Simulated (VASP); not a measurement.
# Neighbours in NbPd₃, shell by shell

NbPd₃ (space group I4/mmm, No. 139), with a = 3.876 Å and c = 7.958 Å. The picture shows the structure after relaxing cell and atoms with PBEsol in VASP.

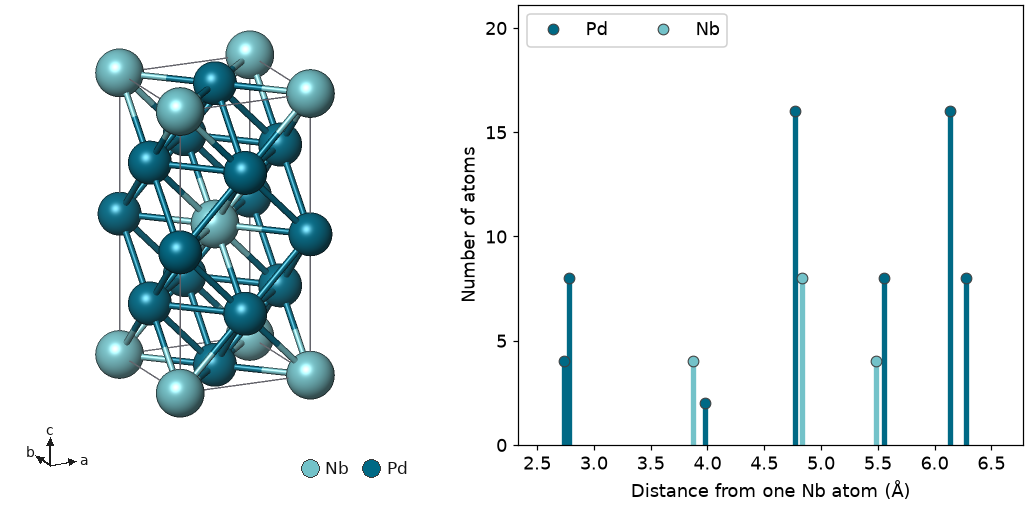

Counting outward from one Nb, the atoms come in shells: 4 Pd at 2.74 Å, 8 Pd at 2.78 Å, 4 Nb at 3.88 Å and 2 Pd at 3.98 Å. A pair distribution function has its peaks at these distances, each broadened by the atoms' motion. The nearest other Nb atoms lie 3.88 Å away, 1.41 times as far as the first shell.

```
distance (Å)  element  atoms
       2.741       Pd      4
       2.777       Pd      8
       3.876       Nb      4
       3.979       Pd      2
       4.768       Pd     16
       4.832       Nb      8
       5.482       Nb      4
       5.555       Pd      8
       6.137       Pd     16
       6.275       Pd      8
```

The run (VASP, cell relaxation, PBEsol, NbPd3, 4 atoms, k-mesh 10×10×10, cutoff 520 eV) took 5.7 min on 2 MPI ranks of AMD EPYC 7R43 (Zen 3), shared host.
